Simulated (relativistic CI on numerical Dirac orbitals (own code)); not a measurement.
**Relativistic CI calculation for Ru**

System: Ru.
Method: Dirac-Coulomb-Breit CI, KLI orbitals of one mean potential, model QED (radiative potential, 1s self-energy scaled to tabulated hydrogen-like ionisation energies), valence Slater integrals scaled by 0.85, P86 correlation energy added to each configuration (relativistic CI on numerical Dirac orbitals, in-house).

### Input file
```
atom Ru  Z=44  charge=0  electrons=44
nucleus A=102  rms_radius_fm=4.4809
hamiltonian dirac-coulomb  breit=on  qed=on  c_scale=1
orbitals kli  potential=mean
slater_scale 0.85
correlation p86
mixing on
configurations
  [Kr] 4d7 5s
  [Kr] 4d6 5s2
  [Kr] 4d7 5p
  [Kr] 4d8
  [Kr] 4d7 5d
  [Kr] 4d7 6s
  [Kr] 4d6 5s 5p
  [Kr] 4d7 6p
  [Kr] 4d7 7s
  [Kr] 4d7 4f
  [Kr] 4d7 7p
  [Kr] 4d7 6d
  [Kr] 4d7 8s
  [Kr] 4d7 5g
  [Kr] 4d7 5f
  [Kr] 4d7 8p
  [Kr] 4d7 7d
  [Kr] 4d7 8d
  [Kr] 4d5 5s 5p2
  [Kr] 4d6 5s 7s
  [Kr] 4d6 4f 5s
  [Kr] 4d6 5s 7p
  [Kr] 4d6 5s 6d
  [Kr] 4d5 5s2 5p
  [Kr] 4d6 5s 8s
  [Kr] 4d6 5p2
  [Kr] 4d6 5s 5g
  [Kr] 4d6 5s 5f
  [Kr] 4d6 5s 8p
  [Kr] 4d6 5s 7d
  [Kr] 4d6 5s 6s
end
```

Launched within a batch (the task file carries these settings):
```bash
python <driver script> task.json out
```

The program writes its results to a structured record and prints no log; tables and figures of this report are taken from that record.

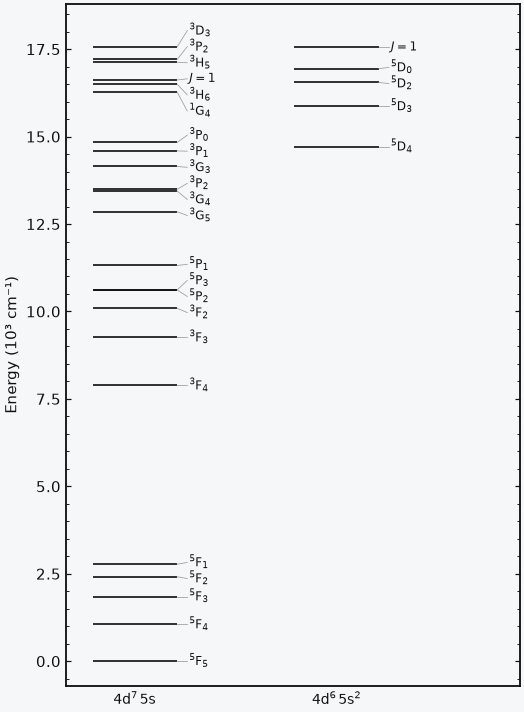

*Level diagram of the Ru atom.*

The lowest level is 4d⁷ 5s ⁵F₅. The first excited level, 4d⁷ 5s ⁵F₄, lies at 1,050 cm⁻¹. The ground term spreads over 2,770 cm⁻¹ in the order J = 5, 4, 3, 2, 1, an inverted multiplet. All levels drawn have even parity, so no electric dipole line joins them. The levels are in intermediate coupling, nearer LS (mean leading weight 83 % in LS and 50 % in jj).

| Configuration | Level | E (cm⁻¹) |
| --- | --- | --- |
| 4d⁷ 5s | ⁵F₅ | 0 |
| 4d⁷ 5s | ⁵F₄ | 1,050 |
| 4d⁷ 5s | ⁵F₃ | 1,850 |
| 4d⁷ 5s | ⁵F₂ | 2,414 |
| 4d⁷ 5s | ⁵F₁ | 2,774 |
| 4d⁷ 5s | ³F₄ | 7,884 |
| 4d⁷ 5s | ³F₃ | 9,257 |
| 4d⁷ 5s | ³F₂ | 10,090 |
| 4d⁷ 5s | ⁵P₂ | 10,610 |
| 4d⁷ 5s | ⁵P₃ | 10,620 |
| 4d⁷ 5s | ⁵P₁ | 11,320 |
| 4d⁷ 5s | ³G₅ | 12,850 |
| 4d⁷ 5s | ³G₄ | 13,440 |
| 4d⁷ 5s | ³P₂ | 13,490 |
| 4d⁷ 5s | ³G₃ | 14,150 |
| 4d⁷ 5s | ³P₁ | 14,590 |
| 4d⁶ 5s² | ⁵D₄ | 14,710 |
| 4d⁷ 5s | ³P₀ | 14,830 |

### Results in brief

- outcome: converged
- lowest level: 4d⁷ 5s ⁵F₅
- first excited level: 4d⁷ 5s ⁵F₄, 1,050 cm⁻¹
- levels computed: 8355
- SCF iterations: 13
- hardware: 1 CPU thread, shared host
- wall time: 18 s

### Notes

Limits: near-neutral ion: configurations can be misplaced by up to about 10000 cm⁻¹, over 20000 where the f count changes; rates and lifetimes follow the computed energies and can be off by orders of magnitude; only a limited list of configurations is included, so lower levels can be missing.
